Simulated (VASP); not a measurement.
## Geometry relaxation of Fe (part 1 of 2)

System: Fe (1 atom in the cell).
Method: Kohn-Sham DFT of a periodic cell, PBE, VASP PAW PBE potentials, recommended, spin-polarised (VASP 6.6.1).

The structure derives from an entry of the Crystallography Open Database.

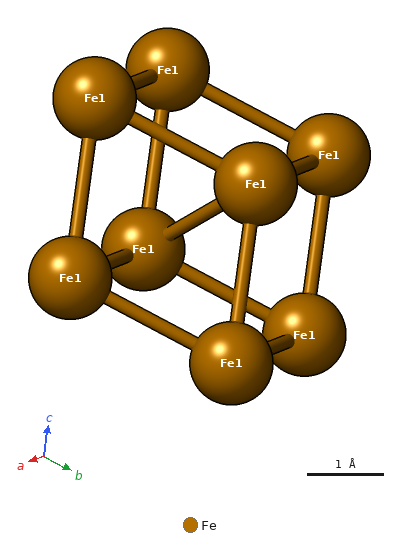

Figure 1. The starting structure (ball-and-stick view of the cell of the calculation, seen slightly off an axis; atoms are numbered from 1 in the order of the input).

INCAR
```
ALGO = Normal ; EDIFF = 1E-7
EDIFFG = -0.002 ; ENCUT = 250
GGA = PE ; IBRION = 2
ISIF = 3 ; ISMEAR = 0
ISPIN = 2 ; LASPH = T
LCHARG = F ; LMAXMIX = 4
LORBIT = 11 ; LREAL = F
LWAVE = F ; MAGMOM = 2.5
NELM = 120 ; NSW = 80
PREC = Accurate ; SIGMA = 0.1
```

KPOINTS
```
k-points
0
Gamma
  20 20 20
```

POSCAR
```
Fe                                      
1.0
   -1.4024981475      1.4024981475      1.4024981475
    1.4024981475     -1.4024981475      1.4024981475
    1.4024981475      1.4024981475     -1.4024981475
  Fe            
     1
Direct
     0.0000000000000000    0.0000000000000000    0.0000000000000000
```

Machine: 1 thread of AMD EPYC (Zen 3), 64 GiB of memory available, shared host.

Run as:
```bash
cat potpaw_PBE.64/Fe/POTCAR > POTCAR
mpirun -np 1 vasp_std > vasp.out
```

OSZICAR
```
N       E                     dE             d eps       ncg     rms          rms(c)
DAV:   1     0.544836658412E+01    0.54484E+01   -0.26970E+03  9851   0.575E+02
DAV:   2    -0.913224806069E+01   -0.14581E+02   -0.13541E+02  9330   0.944E+01
DAV:   3    -0.923785767887E+01   -0.10561E+00   -0.10547E+00 10258   0.980E+00
DAV:   4    -0.923819192660E+01   -0.33425E-03   -0.33424E-03  9850   0.545E-01
DAV:   5    -0.923819409287E+01   -0.21663E-05   -0.21671E-05  9823   0.399E-02    0.116E+01
DAV:   6    -0.827084018977E+01    0.96735E+00   -0.12088E+01  9716   0.466E+01    0.442E+00
DAV:   7    -0.822811905579E+01    0.42721E-01   -0.55956E-01  9633   0.976E+00    0.280E+00
DAV:   8    -0.822087649236E+01    0.72426E-02   -0.62678E-03 10693   0.569E-01    0.132E+00
DAV:   9    -0.821422757108E+01    0.66489E-02   -0.61479E-03 11272   0.517E-01    0.294E-01
DAV:  10    -0.821424037193E+01   -0.12801E-04   -0.74757E-04  9463   0.298E-01    0.987E-02
DAV:  11    -0.821423606053E+01    0.43114E-05   -0.12986E-04  9688   0.129E-01    0.316E-02
DAV:  12    -0.821423631084E+01   -0.25031E-06   -0.35577E-06  9518   0.258E-02    0.132E-02
DAV:  13    -0.821423716581E+01   -0.85497E-06   -0.96657E-07  9610   0.894E-03    0.344E-03
DAV:  14    -0.821423705842E+01    0.10740E-06   -0.59398E-08  4976   0.295E-03    0.122E-03
DAV:  15    -0.821423707637E+01   -0.17951E-07   -0.21046E-08  4640   0.153E-03
   1 F= -.82142371E+01 E0= -.82116901E+01  d E =-.821424E+01  mag=     2.1326
       N       E                     dE             d eps       ncg     rms          rms(c)
DAV:   1    -0.852592334275E+01   -0.31169E+00   -0.76671E+00  9547   0.421E+01    0.540E+00
DAV:   2    -0.821505021926E+01    0.31087E+00   -0.25331E+00  9706   0.217E+01    0.373E+00
DAV:   3    -0.820129922176E+01    0.13751E-01   -0.82973E-02  9693   0.404E+00    0.177E+00
DAV:   4    -0.819776010801E+01    0.35391E-02   -0.13113E-03  9715   0.420E-01    0.352E-01
DAV:   5    -0.819475199731E+01    0.30081E-02   -0.37330E-03 10072   0.487E-01    0.558E-02
DAV:   6    -0.819479499022E+01   -0.42993E-04   -0.92182E-05  9601   0.941E-02    0.307E-02
DAV:   7    -0.819479687137E+01   -0.18811E-05   -0.77384E-06  9490   0.440E-02    0.172E-02
DAV:   8    -0.819479555871E+01    0.13127E-05   -0.77011E-07  9440   0.118E-02    0.658E-03
DAV:   9    -0.819479478582E+01    0.77288E-06   -0.43634E-07  8271   0.738E-03    0.120E-03
DAV:  10    -0.819479472872E+01    0.57100E-07   -0.17733E-08  4631   0.162E-03
   2 F= -.81947947E+01 E0= -.81928017E+01  d E =0.194423E-01  mag=     2.0418
       N       E                     dE             d eps       ncg     rms          rms(c)
DAV:   1    -0.838446868149E+01   -0.18967E+00   -0.37740E+00  9498   0.301E+01    0.374E+00
DAV:   2    -0.823432411517E+01    0.15014E+00   -0.15433E+00  9680   0.155E+01    0.300E+00
DAV:   3    -0.822259536797E+01    0.11729E-01   -0.82687E-02  9680   0.387E+00    0.123E+00
DAV:   4    -0.822089595372E+01    0.16994E-02   -0.10887E-03  9748   0.442E-01    0.344E-01
DAV:   5    -0.821934178278E+01    0.15542E-02   -0.19745E-03  9570   0.428E-01    0.591E-02
DAV:   6    -0.821937639363E+01   -0.34611E-04   -0.81027E-05  9550   0.942E-02    0.204E-02
DAV:   7    -0.821938092367E+01   -0.45300E-05   -0.52433E-06  9432   0.341E-02    0.125E-02
DAV:   8    -0.821938288298E+01   -0.19593E-05   -0.10012E-06  9623   0.113E-02    0.324E-03
DAV:   9    -0.821938311134E+01   -0.22836E-06   -0.13799E-07  8236   0.429E-03    0.123E-03
DAV:  10    -0.821938319076E+01   -0.79421E-07   -0.82699E-09  4623   0.880E-04
   3 F= -.82193832E+01 E0= -.82172716E+01  d E =-.514611E-02  mag=     2.0921
       N       E                     dE             d eps       ncg     rms          rms(c)
DAV:   1    -0.821939959872E+01   -0.16487E-04   -0.31984E-04  9521   0.272E-01    0.346E-02
DAV:   2    -0.821938740138E+01    0.12197E-04   -0.12893E-04  9687   0.144E-01    0.267E-02
DAV:   3    -0.821938615382E+01    0.12476E-05   -0.65625E-06  9668   0.344E-02    0.113E-02
DAV:   4    -0.821938611684E+01    0.36980E-07   -0.70640E-08  4971   0.350E-03
   4 F= -.82193861E+01 E0= -.82172824E+01  d E =-.514904E-02  mag=     2.0915
       N       E                     dE             d eps       ncg     rms          rms(c)
DAV:   1    -0.821939597995E+01   -0.98261E-05   -0.26629E-04  9504   0.246E-01    0.316E-02
DAV:   2    -0.821938460607E+01    0.11374E-04   -0.10744E-04  9676   0.131E-01    0.243E-02
DAV:   3    -0.821938404130E+01    0.56478E-06   -0.55391E-06  9632   0.315E-02    0.103E-02
DAV:   4    -0.821938380137E+01    0.23993E-06   -0.58303E-08  4811   0.320E-03    0.244E-03
DAV:   5    -0.821938352655E+01    0.27482E-06   -0.12302E-07  6004   0.289E-03    0.317E-04
DAV:   6    -0.821938357208E+01   -0.45529E-07   -0.35464E-09  4615   0.547E-04
   5 F= -.82193836E+01 E0= -.82172726E+01  d E =0.254476E-05  mag=     2.0921
       N       E                     dE             d eps       ncg     rms          rms(c)
DAV:   1    -0.821939184647E+01   -0.83199E-05   -0.14658E-04  9521   0.184E-01    0.235E-02
DAV:   2    -0.821938639421E+01    0.54523E-05   -0.59260E-05  9674   0.977E-02    0.181E-02
DAV:   3    -0.821938575949E+01    0.63472E-06   -0.30189E-06  9472   0.233E-02    0.765E-03
DAV:   4    -0.821938576973E+01   -0.10238E-07   -0.32303E-08  4683   0.237E-03
   6 F= -.82193858E+01 E0= -.82172802E+01  d E =0.347106E-06  mag=     2.0917
```

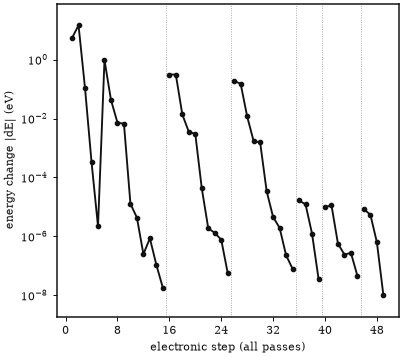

Figure 2. Convergence of the self-consistent field: energy change |dE| against the electronic step. Each stretch between dotted lines is the SCF of one geometry step of a relaxation. The 6 ionic steps take 4 to 15 electronic steps each. The density is held fixed in the first few steps, and dE rises again when its update begins.

Parts of OUTCAR
```
EDIFF = 1E-7
   EDIFFG = -0.002
   ENCUT = 250
   GGA = PE
   IBRION = 2
   ISIF = 3
   ISMEAR = 0
   ISPIN = 2
   LASPH = T
   LORBIT = 11
   LREAL = F
   NELM = 120
   NSW = 80
   PREC = Accurate

 ion  position               nearest neighbor table
   1  0.000  0.000  0.000-

  LATTYP: Found a body centered cubic cell.
 ALAT       =     2.8049962950

  Lattice vectors:

 A1 = (  -1.4024981475,   1.4024981475,   1.4024981475)
 A2 = (   1.4024981475,  -1.4024981475,   1.4024981475)
 A3 = (   1.4024981475,   1.4024981475,  -1.4024981475)

Analysis of symmetry for initial positions (statically):
=====================================================================
 Subroutine PRICEL returns:
 Original cell was already a primitive cell.

 Routine SETGRP: Setting up the symmetry group for a
 body centered cubic supercell.

 Subroutine GETGRP returns: Found 48 space group operations
 (whereof 48 operations were pure point group operations)
 out of a pool of 48 trial point group operations.

The static configuration has the point symmetry O_h .

Analysis of symmetry for dynamics (positions and initial velocities):
=====================================================================
 Subroutine PRICEL returns:
 Original cell was already a primitive cell.

 Routine SETGRP: Setting up the symmetry group for a
 body centered cubic supercell.

 Subroutine GETGRP returns: Found 48 space group operations
 (whereof 48 operations were pure point group operations)
 out of a pool of 48 trial point group operations.

The dynamic configuration has the point symmetry O_h .

Analysis of structural, dynamic, and magnetic symmetry:
=====================================================================
 Subroutine PRICEL returns:
 Original cell was already a primitive cell.

 Routine SETGRP: Setting up the symmetry group for a
 body centered cubic supercell.

 Subroutine GETGRP returns: Found 48 space group operations
 (whereof 48 operations were pure point group operations)
 out of a pool of 48 trial point group operations.

The overall configuration has the point symmetry O_h .

 Subroutine INISYM returns: Found 48 space group operations
 (whereof 48 operations are pure point group operations),
 and found     1 'primitive' translations

----------------------------------------------------------------------------------------

                                     Primitive cell

  volume of cell :      11.0349

  direct lattice vectors                    reciprocal lattice vectors
    -1.402498148  1.402498148  1.402498148     0.000000000  0.356506710  0.356506710
     1.402498148 -1.402498148  1.402498148     0.356506710  0.000000000  0.356506710
     1.402498148  1.402498148 -1.402498148     0.356506710  0.356506710  0.000000000

  length of vectors
     2.429198049  2.429198049  2.429198049     0.504176624  0.504176624  0.504176624

  position of ions in fractional coordinates (direct lattice)
     0.000000000  0.000000000  0.000000000

  ion indices of the primitive-cell ions
   primitive index   ion index
                 1           1

----------------------------------------------------------------------------------------

 KPOINTS: k-points

Automatic generation of k-mesh.
 Grid dimensions read from file:
 generate k-points for:   20   20   20

 Generating k-lattice:

  Cartesian coordinates                     Fractional coordinates (reciprocal lattice)
     0.000000000  0.017825335  0.017825335     0.050000000  0.000000000  0.000000000
     0.017825335  0.000000000  0.017825335     0.000000000  0.050000000  0.000000000
     0.017825335  0.017825335  0.000000000     0.000000000  0.000000000  0.050000000

  Length of vectors
     0.025208831  0.025208831  0.025208831

  Shift w.r.t. Gamma in fractional coordinates (k-lattice)
     0.000000000  0.000000000  0.000000000

 Subroutine IBZKPT returns following result:
 ===========================================

 Found    256 irreducible k-points:

 Following reciprocal coordinates:
            Coordinates               Weight
  0.000000  0.000000  0.000000      1.000000
  0.050000  0.000000  0.000000     12.000000
  0.100000  0.000000  0.000000     12.000000
  0.150000  0.000000  0.000000     12.000000
  0.200000  0.000000  0.000000     12.000000
  0.250000  0.000000  0.000000     12.000000
  0.300000  0.000000  0.000000     12.000000
  0.350000  0.000000  0.000000     12.000000
  0.400000  0.000000  0.000000     12.000000
  0.450000  0.000000  0.000000     12.000000
  0.500000  0.000000  0.000000      6.000000
  0.050000  0.050000  0.000000     24.000000
  0.100000  0.050000  0.000000     48.000000
  0.150000  0.050000  0.000000     48.000000
  0.200000  0.050000  0.000000     48.000000
  0.250000  0.050000  0.000000     48.000000
  0.300000  0.050000  0.000000     48.000000
  0.350000  0.050000  0.000000     48.000000
  0.400000  0.050000  0.000000     48.000000
  0.450000  0.050000  0.000000     48.000000
  0.100000  0.100000  0.000000     24.000000
  0.150000  0.100000  0.000000     48.000000
  0.200000  0.100000  0.000000     48.000000
  0.250000  0.100000  0.000000     48.000000
 [... further k-points ...]
   k-points           NKPTS =    256   k-points in BZ     NKDIM =    256   number of bands    NBANDS=      9
   number of dos      NEDOS =    301   number of ions     NIONS =      1
   total plane-waves  NPLWV =   2744
   dimension x,y,z NGX =    14 NGY =   14 NGZ =   14
   dimension x,y,z NGXF=    28 NGYF=   28 NGZF=   28
   ions per type =               1
   NGX,Y,Z   is equivalent  to a cutoff of   9.58,  9.58,  9.58 a.u.
   NGXF,Y,Z  is equivalent  to a cutoff of  19.16, 19.16, 19.16 a.u.
 SYSTEM =  unknown system
   PREC   = accura    normal or accurate (medium, high low for compatibility)
   ISTART =      0    job   : 0-new  1-cont  2-samecut
   ICHARG =      2    charge: 1-file 2-atom 10-const
   ISPIN  =      2    spin polarized calculation?
   LNONCOLLINEAR =      F non collinear calculations
   LSORBIT =      F    spin-orbit coupling
   LASPH  =      T    aspherical Exc in radial PAW
   ENCUT  =  250.0 eV  18.37 Ry    4.29 a.u.   3.13  3.13  3.13*2*pi/ulx,y,z
   NELM   =    120;   NELMIN=  2; NELMDL= -5     # of ELM steps
   EDIFF  = 0.1E-06   stopping-criterion for ELM
   LREAL  =      F    real-space projection
   EDIFFG = -.2E-02   stopping-criterion for IOM
   NSW    =     80    number of steps for IOM
   IBRION =      2    ionic relax: 0-MD 1-quasi-New 2-CG
   NFREE  =      1    steps in history (QN), initial steepest desc. (CG)
   ISIF   =      3    stress and relaxation
   ISYM   =      2    0-nonsym 1-usesym 2-fastsym
   POTIM  = 0.5000    time-step for ionic-motion
   TEBEG  =    0.0;   TEEND  =   0.0 temperature during run
   PSTRESS=    0.0 pullay stress
   NELECT =       8.0000    total number of electrons
   NUPDOWN=      -1.0000    fix difference up-down
   EMIN   =  10.00;   EMAX   =-10.00  energy-range for DOS
   EFERMI =   0.00;   METHOD = LEGACY
   ISMEAR =     0;   SIGMA  =   0.10  broadening in eV -4-tet -1-fermi 0-gaus
   EFERMI_NEDOS =   21; number of points for ismear=-14 and -15
   IALGO  =     38    algorithm
   IMIX   =      4    mixing-type and parameters
     AMIX     =   0.40;   BMIX     =  1.00
     AMIX_MAG =   1.60;   BMIX_MAG =  1.00
  volume/ion in A,a.u.               =      11.03        74.47
  Fermi-wavevector in a.u.,A,eV,Ry     =   1.470672  2.779167 29.427722  2.162877
  Thomas-Fermi vector in A             =   2.585901
   LORBIT       =     11    0 simple, 1 ext, 2 COOP (PROOUT), +10 PAW based schemes
   GGA     = PE    functional components
   LHFCALC =     F    Hartree Fock is set to
   AEXX    =    0.0000 exact exchange contribution
   IVDW    =     0    specifies the selected vdW correction
   LEPSILON=     F    determine dielectric tensor
   LRPA    =     F    only Hartree local field effects (RPA)
 conjugate gradient relaxation of ions
 spin polarized calculation
 Gauss-broadening in eV      SIGMA  =   0.10
  energy-cutoff  :      250.00
  volume of cell :       11.03
 maximum number of plane-waves:       116
 NGX is ok and might be reduce to    14
   NGX =  7   NGY =  7   NGZ =  7

--------------------------------------- Ionic step        1  -------------------------------------------

 number of electron       8.0000031 magnetization       2.1325914

 Free energy of the ion-electron system (eV)
  ---------------------------------------------------
  ext. energy  EPLUGINS =         0.00000000
  ---------------------------------------------------
  free energy    TOTEN  =        -8.21423708 eV

  energy without entropy =       -8.20914316  energy(sigma->0) =       -8.21169012

------------------------ aborting loop because EDIFF is reached ----------------------------------------

  FORCE on cell =-STRESS in cart. coord.  units (eV):
  Direction    XX          YY          ZZ          XY          YZ          ZX
  --------------------------------------------------------------------------------------
  -------------------------------------------------------------------------------------
  Total       -0.4659288     -0.4659288     -0.4659288     -0.0000000     -0.0000000     -0.0000000
  in kB      -67.6492980    -67.6492980    -67.6492980     -0.0000000     -0.0000000     -0.0000000
  external PRESSURE =     -67.6492980 kB  Pullay stress =       0.0000000 kB

 VOLUME and BASIS-vectors are now :
 -----------------------------------------------------------------------------
  energy-cutoff  :      250.00
  volume of cell :       11.03
      direct lattice vectors                 reciprocal lattice vectors
    -1.402498148  1.402498148  1.402498148     0.000000000  0.356506710  0.356506710
     1.402498148 -1.402498148  1.402498148     0.356506710  0.000000000  0.356506710
     1.402498148  1.402498148 -1.402498148     0.356506710  0.356506710  0.000000000

 POSITION                                       TOTAL-FORCE (eV/Angst)
 -----------------------------------------------------------------------------------
      0.00000      0.00000      0.00000         0.000000      0.000000      0.000000
 -----------------------------------------------------------------------------------
    total drift:                               -0.000000     -0.000000      0.000000

  FREE ENERGIE OF THE ION-ELECTRON SYSTEM (eV)
  ---------------------------------------------------
  free  energy   TOTEN  =        -8.2142370764 eV

  energy  without entropy=       -8.2091431568  energy(sigma->0) =       -8.21169012
```

Run time: the PBE cell relaxation behind this needed 58 s of wall time on one MPI rank of AMD EPYC 7R13 (Zen 3). The machine was shared with other jobs.
